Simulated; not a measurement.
Consider GdTe, space group Fm-3m.

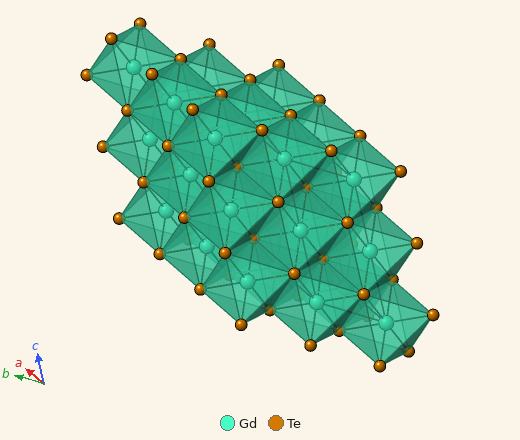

The structure (gadolinium teal, tellurium orange). 2×2×1 cells are drawn. Some periodic images of atoms are drawn too.

```yaml
crystal:
  lattice:
    - [0.00000, 3.11293, 3.11293]
    - [3.11293, 0.00000, 3.11293]
    - [6.22586, 6.22586, 0.00000]
  atoms:
    - { symbol: Gd, position: [0.00000, 0.00000, 0.00000] }
    - { symbol: Gd, position: [0.00000, 0.00000, 0.50000] }
    - { symbol: Te, position: [0.50000, 0.50000, 0.25000] }
    - { symbol: Te, position: [0.50000, 0.50000, 0.75000] }
```

Computed with an electronic-structure code: PBEsol with U = 6 eV on Gd f; plane-wave spin-polarised DFT, collinear, default PAW files, self-consistent single point. Run with cutoff 420 eV, 8×8×4 k-mesh, Fermi-Dirac occupations, smearing width 0.1 eV, search for lower states off, initial order antiferro q=(0,0,1/2) +-, supercell matrix ([1, 0, 0], [0, 1, 0], [0, 0, 2]), start orbitals atoms, starting moments 7 -7 0 0 μB. Functional: PBEsol with U = 6 eV on Gd f. The cell is a computed entry of a database, at its computed volume; whether it is the phase that this substance takes at low temperature was not checked, so the results belong to this structure alone. The program's own search for lower states was off in the run that this rests on. The 4f shell is half filled, so it carries no orbital moment to first order.

Q: Give the site moment at this level of theory.

By Hund's rule a half-filled 4f shell holds seven parallel spins, so Gd carries about 7 μB. Opposed moments of equal size cancel, so the cell has no net moment. Symmetry leaves 2 kinds of site among the 4 atoms, and equivalent atoms carry values of equal size. Of the site moment by atom, the largest in size is 7.20 μB, on Gd1.

Site moment by atom:

| atom | site moment (μB) |
| --- | --- |
| Gd1 | 7.20 |
| Gd2 | -7.20 |
| Te3 | 0.00 |
| Te4 | 0.00 |

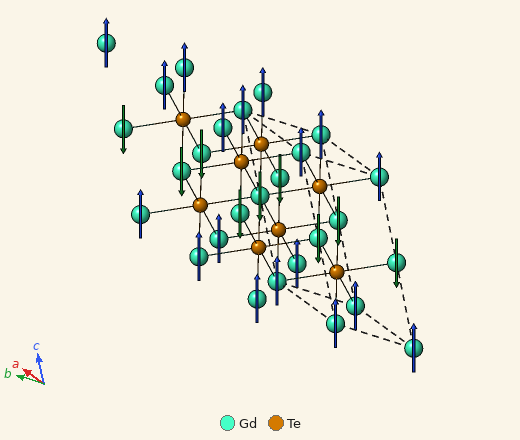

Site moment as arrows, the longest 7.20 μB. Up and down stand for the sign. Arrows give size and sign along the axis of quantisation, drawn up and down the page. The two directions have two colours. Bonds to atoms that aren't drawn are left out. 2×2×1 cells are drawn.

The run (SCF, PBEsol+U, spin-polarised, GdTe, 4 atoms, k-mesh 8×8×4, cutoff 420 eV) took 5.9 s on 4 threads of Intel Xeon Platinum 8488C (Sapphire Rapids), shared host.

[Logs and program files are shortened in this print: banners, set-up blocks, solver, clock and traceback lines can be left out without a mark of their own.]

[Logs are printed without paths, hosts, clocks, repeated set-up lines and the standing remarks that a program may print on its own settings, such as how far it seeks lower states.]

[Hosts, paths, dates, database ids (printed as entryN), source tags and the programs' standing remarks are cut or masked in the printed files.]

[Where a cell is said to come from a database of computed structures, the database is the Materials Project.]
